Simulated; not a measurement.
# Relaxation around a Ti vacancy in TiO₂

A Ti vacancy in TiO₂, a crystal with space group I4₁/amd: charge state −1, in a supercell of 95 atoms whose total spin moment was set to 1 μB. The atoms were relaxed with r²SCAN.

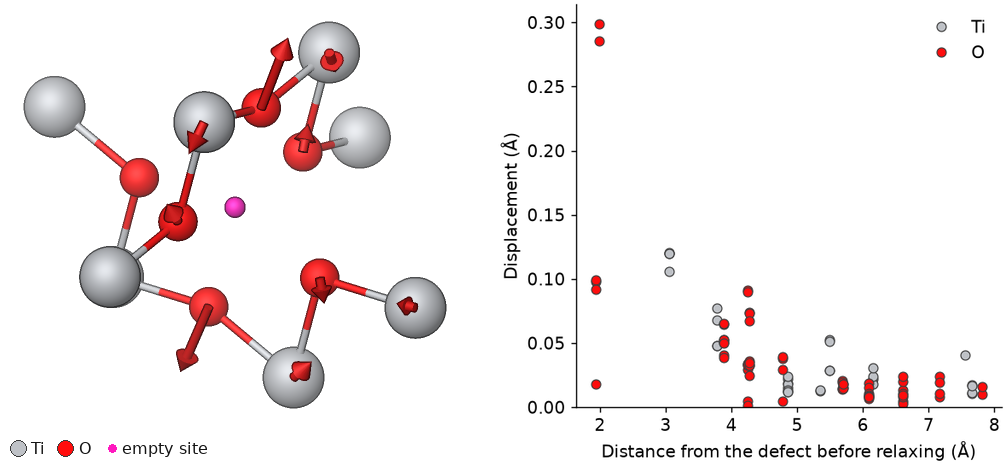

Left: the surroundings of the defect before relaxing, with arrows 5 times as long as the displacements. Right: how far each atom moves.

The nearest neighbours of the empty site are six O. Their distance from it grows from 1.95 to 2.08 Å on average. The largest displacement is 0.30 Å; beyond 4.8 Å, half the shortest distance between a defect and its periodic image, no atom moves by more than 0.06 Å.

The run (relaxation of atoms, r2SCAN, spin-polarised, Ti31O64, 95 atoms, charge -1, k-mesh 1×1×1, cutoff 500 eV) took 32 s on 1 × NVIDIA H100 80GB HBM3 with 9 threads of AMD EPYC 7R13 (Zen 3), shared host.
